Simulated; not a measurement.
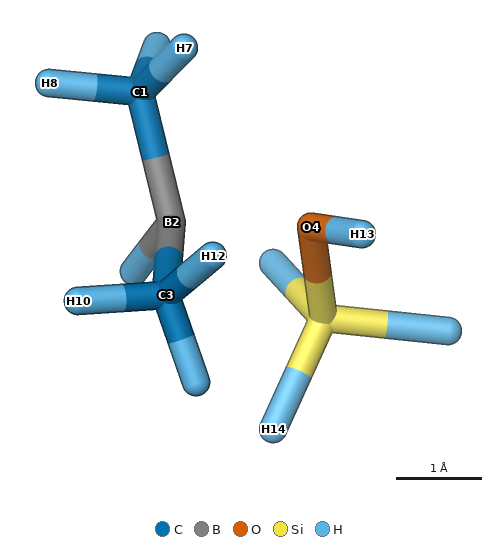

*The input geometry (stick view, seen at a tilt; atoms are numbered from 1 in the order of the input). Sticks are drawn by distance; a stretched bond gets none, so the picture shows separate pieces.*

# Run report: C$_{2}$H$_{11}$BOSi, molecular dynamics

- system: C$_{2}$H$_{11}$BOSi
- method: RKS BLYP-d3bj/6-31G*

The geometry comes from this level: PBE0-D4/def2-TZVP. Figures and captions count atoms from 1; the log counts them from 0 in places.

### Input
```yaml
crystal:
  periodic: [false, false, false]
  atoms:
    - {symbol: C, position_ang: [1.330555, 1.427531, 0.203103]}
    - {symbol: B, position_ang: [0.576552, 0.031151, 0.118914]}
    - {symbol: C, position_ang: [1.017789, -0.996568, -1.018486]}
    - {symbol: O, position_ang: [-1.057087, 0.407226, -0.246546]}
    - {symbol: Si, position_ang: [-2.046754, -0.427449, 0.849202]}
    - {symbol: H, position_ang: [0.879383, 2.121326, 0.918869]}
    - {symbol: H, position_ang: [1.385721, 1.936891, -0.766595]}
    - {symbol: H, position_ang: [2.364334, 1.266542, 0.528701]}
    - {symbol: H, position_ang: [0.362900, -0.494139, 1.209816]}
    - {symbol: H, position_ang: [2.040148, -1.338513, -0.826398]}
    - {symbol: H, position_ang: [0.396716, -1.897967, -1.072484]}
    - {symbol: H, position_ang: [1.036437, -0.538930, -2.017001]}
    - {symbol: H, position_ang: [-1.255006, 0.352655, -1.186267]}
    - {symbol: H, position_ang: [-1.733224, -1.870877, 0.873669]}
    - {symbol: H, position_ang: [-1.900051, 0.228097, 2.160219]}
    - {symbol: H, position_ang: [-3.421314, -0.229474, 0.315584]}
basis:
  gaussian: {orbitals: "6-31G*"}
hamiltonian: {xc: {name: BLYP}, dispersion: d3bj}
md: {timestep: 1 fs, n_steps: 20, ensemble: nvt_nose_hoover, temperature: 300, initial_velocities: maxwell_boltzmann, seed: 135}
```

Run on 4 threads of Arm Neoverse V1, 23 GiB of memory available, shared host.

Run as:
```bash
dft run in.yaml --threads 4 --pin off --events-out ev --progress --plain --max-ram 11315MiB
```

### Output
```
Functional definition: BLYP
  name "BLYP"
  cite "Becke, Phys. Rev. A 38, 3098 (1988) doi:10.1103/PhysRevA.38.3098"
  cite "Lee, Yang & Parr, Phys. Rev. B 37, 785 (1988) doi:10.1103/PhysRevB.37.785"
  parameter beta = 0.0042
  parameter a = 0.04918
  parameter b = 0.132
  parameter c = 0.2533
  parameter d = 0.349
  exchange = b88_x(beta = beta)
  correlation = lyp_c(a = a, b = b, c = c, d = d)
1316 factors; their error is unknown
mean field evaluation 1: about -12836.8964 eV, gradient 8.1e1 eV
mean field evaluation 2: about -12790.4433 eV, gradient 1.5e2 eV
mean field evaluation 4: about -12851.3249 eV, gradient 9.9e0 eV
mean field evaluation 8: about -12851.5448 eV, gradient 2.2e-1 eV
mean field evaluation 16: about -12851.4520 eV, gradient 2.4e-4 eV
mean field -12851.45199034 eV, -472.2821496178 hartree, gradient 1.8e-5 eV, S^2 0.000000; 0 other end points of the search recorded, 0 dependent functions left out
the calculation of the forces begins
reference -12851.45234919 eV, -472.2821628055 hartree; 25, 25 occupied and 76, 76 virtual orbitals, 1316 factors
md step     0: t =     0.00 fs  T =   300.0 K  F+E_penalty+E_count = -12852.15578559 eV  E_kin = 0.542892 eV  conserved = -12851.61289360 eV  (28 SCF iters)
these checks for a lower state are left out or cut short: starts, cluster_reference, orbital_swaps, neighbouring_geometries, increment
1316 factors; their error is unknown
mean field -12851.40028932 eV, -472.2802496404 hartree, gradient 1.2e-5 eV, S^2 0.000000; 0 other end points of the search recorded, 0 dependent functions left out
[... from here on the field's lines of each further geometry are left out, up to the last ...]
md step     1: t =     1.00 fs  T =   272.7 K  F+E_penalty+E_count = -12852.10314530 eV  E_kin = 0.493458 eV  conserved = -12851.60968820 eV  (29 SCF iters, 3 dispersion substeps)
md step     2: t =     2.00 fs  T =   221.8 K  F+E_penalty+E_count = -12852.00504105 eV  E_kin = 0.401432 eV  conserved = -12851.60361982 eV  (30 SCF iters, 3 dispersion substeps)
md step     3: t =     3.00 fs  T =   189.8 K  F+E_penalty+E_count = -12851.94696780 eV  E_kin = 0.343531 eV  conserved = -12851.60347400 eV  (30 SCF iters, 3 dispersion substeps)
md step     4: t =     4.00 fs  T =   181.0 K  F+E_penalty+E_count = -12851.93455521 eV  E_kin = 0.327463 eV  conserved = -12851.60717778 eV  (30 SCF iters, 3 dispersion substeps)
md step     5: t =     5.00 fs  T =   169.6 K  F+E_penalty+E_count = -12851.91508088 eV  E_kin = 0.306829 eV  conserved = -12851.60840867 eV  (30 SCF iters, 3 dispersion substeps)
md step     6: t =     6.00 fs  T =   143.6 K  F+E_penalty+E_count = -12851.86616740 eV  E_kin = 0.259795 eV  conserved = -12851.60661760 eV  (29 SCF iters, 3 dispersion substeps)
md step     7: t =     7.00 fs  T =   115.8 K  F+E_penalty+E_count = -12851.81289528 eV  E_kin = 0.209474 eV  conserved = -12851.60376330 eV  (29 SCF iters, 3 dispersion substeps)
md step     8: t =     8.00 fs  T =   108.2 K  F+E_penalty+E_count = -12851.79816289 eV  E_kin = 0.195876 eV  conserved = -12851.60273791 eV  (29 SCF iters, 3 dispersion substeps)
md step     9: t =     9.00 fs  T =   127.9 K  F+E_penalty+E_count = -12851.83644900 eV  E_kin = 0.231514 eV  conserved = -12851.60552886 eV  (29 SCF iters, 3 dispersion substeps)
md step    10: t =    10.00 fs  T =   153.8 K  F+E_penalty+E_count = -12851.88691577 eV  E_kin = 0.278370 eV  conserved = -12851.60933867 eV  (29 SCF iters, 3 dispersion substeps)
md step    11: t =    11.00 fs  T =   158.0 K  F+E_penalty+E_count = -12851.89464158 eV  E_kin = 0.285899 eV  conserved = -12851.60978394 eV  (29 SCF iters, 3 dispersion substeps)
md step    12: t =    12.00 fs  T =   139.5 K  F+E_penalty+E_count = -12851.85660215 eV  E_kin = 0.252403 eV  conserved = -12851.60550279 eV  (29 SCF iters, 3 dispersion substeps)
md step    13: t =    13.00 fs  T =   131.7 K  F+E_penalty+E_count = -12851.83812963 eV  E_kin = 0.238286 eV  conserved = -12851.60141323 eV  (30 SCF iters, 3 dispersion substeps)
md step    14: t =    14.00 fs  T =   162.2 K  F+E_penalty+E_count = -12851.89616694 eV  E_kin = 0.293569 eV  conserved = -12851.60448599 eV  (30 SCF iters, 3 dispersion substeps)
md step    15: t =    15.00 fs  T =   208.8 K  F+E_penalty+E_count = -12851.98611900 eV  E_kin = 0.377828 eV  conserved = -12851.61061219 eV  (30 SCF iters, 3 dispersion substeps)
md step    16: t =    16.00 fs  T =   226.9 K  F+E_penalty+E_count = -12852.01897555 eV  E_kin = 0.410689 eV  conserved = -12851.61114032 eV  (29 SCF iters, 3 dispersion substeps)
md step    17: t =    17.00 fs  T =   208.5 K  F+E_penalty+E_count = -12851.98120870 eV  E_kin = 0.377386 eV  conserved = -12851.60723085 eV  (29 SCF iters, 3 dispersion substeps)
md step    18: t =    18.00 fs  T =   180.4 K  F+E_penalty+E_count = -12851.92673192 eV  E_kin = 0.326499 eV  conserved = -12851.60415773 eV  (29 SCF iters, 3 dispersion substeps)
md step    19: t =    19.00 fs  T =   168.7 K  F+E_penalty+E_count = -12851.90383512 eV  E_kin = 0.305354 eV  conserved = -12851.60289599 eV  (29 SCF iters, 3 dispersion substeps)
the calculation of the forces begins
reference -12851.23402611 eV, -472.2741395802 hartree; 25, 25 occupied and 76, 76 virtual orbitals, 1316 factors
1316 factors; their error is unknown
mean field evaluation 192: about -12851.3300 eV, gradient 9.3e-2 eV
mean field -12851.23366291 eV, -472.2741262330 hartree, gradient 1.9e-5 eV, S^2 0.000000; 1 other end points of the search recorded, 0 dependent functions left out
the calculation of the forces begins
reference -12851.23402611 eV, -472.2741395802 hartree; 25, 25 occupied and 76, 76 virtual orbitals, 1316 factors
md step    20: t =    20.00 fs  T =   184.5 K  F+E_penalty+E_count = -12851.93254633 eV  E_kin = 0.333883 eV  conserved = -12851.60360224 eV  (30 SCF iters, 3 dispersion substeps)
```

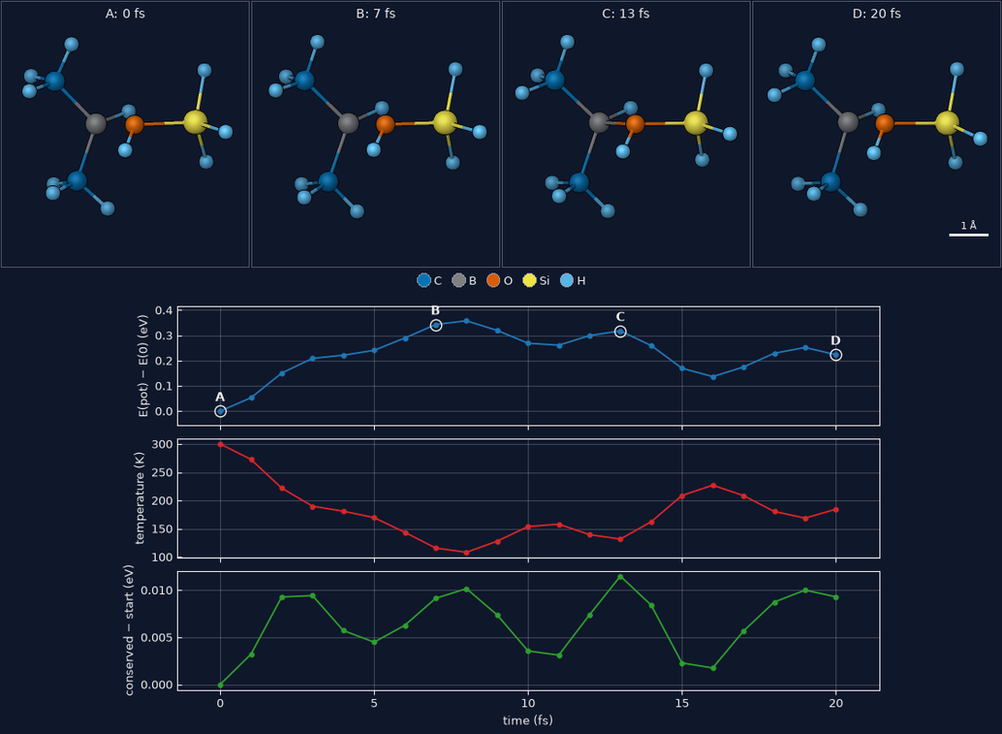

*Frames of the molecular dynamics (ball-and-stick, seen at a tilt) above the curves, on which the letters mark them.*

The trajectory kept here has 21 frames over 20 fs. The temperature starts at 300 K, ranges from 108 to 300 K and averages 175 K over the second half. The potential energy ends 0.223 eV above its first value. The conserved quantity stays within 0.011 eV. After an unweighted best fit of the last frame on the first, the root-mean-square displacement is 0.17 Å, and H12 has moved furthest (0.34 Å).

```
Total energy: -12851.93290952 eV, -472.2998230720 hartree
Atom 0 at     1.374444     1.439041     0.215680 Å, force     1.406892    -0.646849     0.917177 eV/Å
Atom 1 at     0.556071     0.067773     0.151285 Å, force     0.788654    -0.886128    -0.132940 eV/Å
Atom 2 at     0.960154    -1.028914    -1.017443 Å, force     0.856173     1.278207    -0.254344 eV/Å
Atom 3 at    -1.055825     0.467871    -0.275508 Å, force    -0.507303    -0.245516    -0.099423 eV/Å
Atom 4 at    -2.044855    -0.458925     0.848634 Å, force     0.086917    -0.804024    -0.042717 eV/Å
Atom 5 at     0.875522     2.247691     0.761273 Å, force    -0.152911     0.199029     0.077305 eV/Å
Atom 6 at     1.665099     1.784268    -0.767822 Å, force     0.041763     0.494156    -0.748420 eV/Å
Atom 7 at     2.390696     1.272629     0.754231 Å, force    -1.295063     0.085284    -0.527016 eV/Å
Atom 8 at     0.436221    -0.471722     1.254984 Å, force    -0.418019     0.165644    -0.065627 eV/Å
Atom 9 at     2.102055    -1.167684    -0.993523 Å, force    -1.298359    -0.081440    -0.136811 eV/Å
Atom 10 at     0.453362    -2.008744    -0.986976 Å, force     0.121595    -0.008791     0.080049 eV/Å
Atom 11 at     0.724248    -0.543966    -2.024318 Å, force     0.334567    -0.534105     0.506480 eV/Å
Atom 12 at    -1.173674     0.294035    -1.249879 Å, force     0.025375     0.021989     0.649253 eV/Å
Atom 13 at    -1.589042    -1.946409     0.933858 Å, force    -0.363997     1.055173    -0.052274 eV/Å
Atom 14 at    -1.959540     0.281114     2.154091 Å, force    -0.081943    -0.196074    -0.341965 eV/Å
Atom 15 at    -3.458385    -0.435649     0.268255 Å, force     0.455659     0.103444     0.171274 eV/Å
Dipole moment:    -0.651790    -0.067363    -0.192107 e Å
```

### Trajectory as extended XYZ (Å, eV, eV/Å), 6 of the 21 frames kept, from step=0 to step=20
```
16
Properties=species:S:1:pos:R:3:forces:R:3 step=0 time_fs=0.0 energy=-12852.15579 temperature=300.0
C     1.3306    1.4275    0.2031   -0.0640  -0.0399  -0.0120
B     0.5766    0.0312    0.1189    0.2781  -0.1394   0.2503
C     1.0178   -0.9966   -1.0185   -0.0729   0.0381   0.0534
O    -1.0571    0.4072   -0.2465    0.3104   0.6361   0.2086
Si   -2.0468   -0.4274    0.8492   -0.4231  -0.3972   0.4844
H     0.8794    2.1213    0.9189   -0.1401   0.2361   0.2249
H     1.3857    1.9369   -0.7666    0.0255   0.1868  -0.3028
H     2.3643    1.2665    0.5287    0.3332  -0.0416   0.1016
H     0.3629   -0.4941    1.2098    0.0294  -0.0279   0.0602
H     2.0401   -1.3385   -0.8264    0.3240  -0.1119   0.0526
H     0.3967   -1.8980   -1.0725   -0.1902  -0.2973  -0.0411
H     1.0364   -0.5389   -2.0170    0.0064   0.1236  -0.3354
H    -1.2550    0.3527   -1.1863   -0.1648  -0.0580  -0.8740
H    -1.7332   -1.8709    0.8737   -0.0211  -0.1924   0.0326
H    -1.9001    0.2281    2.1602   -0.0268   0.0666   0.1547
H    -3.4213   -0.2295    0.3156   -0.2041   0.0183  -0.0582
16
Properties=species:S:1:pos:R:3:forces:R:3 step=4 time_fs=4.0 energy=-12851.93455 temperature=181.0
C     1.3388    1.4442    0.2003   -0.7643   0.3515  -0.2731
B     0.5578    0.0186    0.1455    0.2569   0.7067  -0.3230
C     0.9996   -0.9972   -1.0331   -0.3806  -0.6993   0.4929
O    -1.0596    0.4020   -0.2322    0.1868   1.0003  -2.2000
Si   -2.0359   -0.4244    0.8378   -1.0823  -1.6858   1.3347
H     0.9169    2.2150    0.8974    0.0140  -0.4902  -0.2012
H     1.4509    1.9766   -0.7968    0.1342  -0.6009   0.6734
H     2.3128    1.1797    0.6087    0.7564   0.2067  -0.0467
H     0.2944   -0.4477    1.2557    0.3889  -0.1441  -0.1262
H     2.0233   -1.3105   -0.8539    0.7614  -0.0818   0.1535
H     0.4543   -1.9713   -1.0692   -0.1257   0.3390   0.0309
H     1.0159   -0.5975   -2.0554   -0.1654   0.3513  -0.2153
H    -1.2204    0.3553   -1.2201    0.0720   0.0099   0.9438
H    -1.6361   -1.9345    0.8633   -0.4696   1.0597   0.0497
H    -1.9279    0.2714    2.1660    0.0037  -0.2382  -0.2804
H    -3.4716   -0.2595    0.3530    0.4136  -0.0849  -0.0129
16
Properties=species:S:1:pos:R:3:forces:R:3 step=8 time_fs=8.0 energy=-12851.79816 temperature=108.2
C     1.3395    1.4623    0.1963    1.1215  -1.6453   1.4036
B     0.5432    0.0156    0.1676    0.5574   1.0620  -0.8567
C     0.9790   -1.0057   -1.0423    1.6631  -0.5269   0.1571
O    -1.0599    0.4063   -0.2342    0.3541   1.1152  -0.0275
Si   -2.0306   -0.4297    0.8334   -1.2398  -0.8969   1.2646
H     0.9500    2.2497    0.8585   -0.2494  -0.1220   0.2265
H     1.5367    1.9440   -0.7574    0.2151  -0.0235  -0.6214
H     2.3541    1.1301    0.6737   -1.0648   0.7918  -0.7841
H     0.2813   -0.4227    1.2844    0.4240  -0.2056  -0.1535
H     2.0920   -1.2896   -0.8640   -1.2498   0.4458  -0.2482
H     0.4895   -2.0038   -1.0622   -0.2025   0.2507   0.0363
H     0.9727   -0.6100   -2.1123   -0.1523  -0.0508   0.9751
H    -1.1841    0.3570   -1.1789   -0.2485  -0.0933  -1.2415
H    -1.6028   -1.8624    0.8608   -0.2639   0.0997   0.0848
H    -1.9545    0.2836    2.1378    0.0841  -0.1426  -0.0358
H    -3.4690   -0.3009    0.3855    0.2519  -0.0584  -0.1792
16
Properties=species:S:1:pos:R:3:forces:R:3 step=12 time_fs=12.0 energy=-12851.85660 temperature=139.5
C     1.3509    1.4629    0.2058   -0.5837  -0.7266  -0.5502
B     0.5363    0.0270    0.1774    0.7132   0.7391  -1.2914
C     0.9754   -1.0200   -1.0474   -0.4353   0.4605   1.3853
O    -1.0576    0.4209   -0.2419   -0.0781   0.7345  -1.6292
Si   -2.0321   -0.4395    0.8355   -0.8677   0.5559   0.5762
H     0.9483    2.2623    0.8446   -0.2616   0.0166   0.0087
H     1.6453    1.8946   -0.7784   -0.4027  -0.1108   0.1057
H     2.2854    1.1814    0.6468    1.2350  -0.1423   0.6279
H     0.3292   -0.4280    1.2916    0.1387  -0.1563  -0.0590
H     2.0250   -1.2166   -0.9027    0.9893  -0.2554   0.0568
H     0.4926   -2.0044   -1.0489   -0.2898  -0.2114   0.0841
H     0.9053   -0.6174   -2.0577   -0.1886   0.4224  -0.4653
H    -1.1736    0.3480   -1.2340    0.0328  -0.0158   0.9738
H    -1.6038   -1.7889    0.8716    0.2574  -1.4576   0.1301
H    -1.9688    0.2766    2.1078    0.1175   0.1271   0.4235
H    -3.4347   -0.3506    0.3899   -0.3764   0.0203  -0.3770
16
Properties=species:S:1:pos:R:3:forces:R:3 step=16 time_fs=16.0 energy=-12852.01898 temperature=226.9
C     1.3589    1.4530    0.2116    0.7542  -0.2536  -0.1712
B     0.5397    0.0483    0.1701    0.9325  -0.1437  -0.8038
C     0.9691   -1.0295   -1.0372   -0.1906   0.7406   0.7526
O    -1.0557    0.4426   -0.2609   -0.1883   0.3810   0.9014
Si   -2.0380   -0.4478    0.8412   -0.1055  -0.6247   0.3473
H     0.9113    2.2710    0.8292    0.0613  -0.2897  -0.4332
H     1.6982    1.8340   -0.7938   -0.6530   0.0374   0.4278
H     2.3448    1.2305    0.6860   -0.2380  -0.0043   0.1556
H     0.3978   -0.4546    1.2860   -0.2088   0.0759  -0.1897
H     2.0607   -1.1709   -0.9413   -0.0285  -0.2769  -0.1208
H     0.4610   -2.0217   -1.0236    0.2165   0.2788   0.0721
H     0.8119   -0.5754   -2.0416    0.0312  -0.0872   0.0465
H    -1.1660    0.3328   -1.2103   -0.1456  -0.1928  -0.8407
H    -1.5820   -1.8843    0.9002   -0.2289   0.3474   0.0299
H    -1.9667    0.2824    2.1297    0.0353  -0.0513   0.0053
H    -3.4439   -0.3979    0.3419   -0.0439   0.0631  -0.1790
16
Properties=species:S:1:pos:R:3:forces:R:3 step=20 time_fs=20.0 energy=-12851.93255 temperature=184.5
C     1.3744    1.4390    0.2157    1.4069  -0.6468   0.9172
B     0.5561    0.0678    0.1513    0.7887  -0.8861  -0.1329
C     0.9602   -1.0289   -1.0174    0.8562   1.2782  -0.2543
O    -1.0558    0.4679   -0.2755   -0.5073  -0.2455  -0.0994
Si   -2.0449   -0.4589    0.8486    0.0869  -0.8040  -0.0427
H     0.8755    2.2477    0.7613   -0.1529   0.1990   0.0773
H     1.6651    1.7843   -0.7678    0.0418   0.4942  -0.7484
H     2.3907    1.2726    0.7542   -1.2951   0.0853  -0.5270
H     0.4362   -0.4717    1.2550   -0.4180   0.1656  -0.0656
H     2.1021   -1.1677   -0.9935   -1.2984  -0.0814  -0.1368
H     0.4534   -2.0087   -0.9870    0.1216  -0.0088   0.0800
H     0.7242   -0.5440   -2.0243    0.3346  -0.5341   0.5065
H    -1.1737    0.2940   -1.2499    0.0254   0.0220   0.6493
H    -1.5890   -1.9464    0.9339   -0.3640   1.0552  -0.0523
H    -1.9595    0.2811    2.1541   -0.0819  -0.1961  -0.3420
H    -3.4584   -0.4356    0.2683    0.4557   0.1034   0.1713
```

### Results in brief

```json
{"quantity": "outcome", "value": "finished"}
{"quantity": "mean temperature over the second half", "value": "175 K"}
{"quantity": "trajectory", "value": "20 steps, 20 fs"}
{"quantity": "ensemble", "value": "nvt_nose_hoover"}
{"quantity": "temperature in the input", "value": "300 K"}
{"quantity": "time step", "value": "1 fs"}
{"quantity": "potential energy (last step)", "value": "−12851.9329 eV"}
{"quantity": "mean-field energy (last step)", "value": "−12851.2340 eV"}
{"quantity": "dispersion energy (last step)", "value": "−0.6989 eV"}
{"quantity": "SCF solution under orbital rotations (last step)", "value": "stable"}
{"quantity": "largest force (length of the vector) (last step)", "value": "1.800 eV/Å"}
{"quantity": "dipole moment (last step)", "value": "3.28 D"}
{"quantity": "wall time", "value": "29 s (CPU time 1.8 min)"}
{"quantity": "peak memory", "value": "0.15 GiB"}
```

### Notes

So short a trajectory is not equilibrated. The temperature stays far from the 300 K of the thermostat over the second half: the run isn't equilibrated.
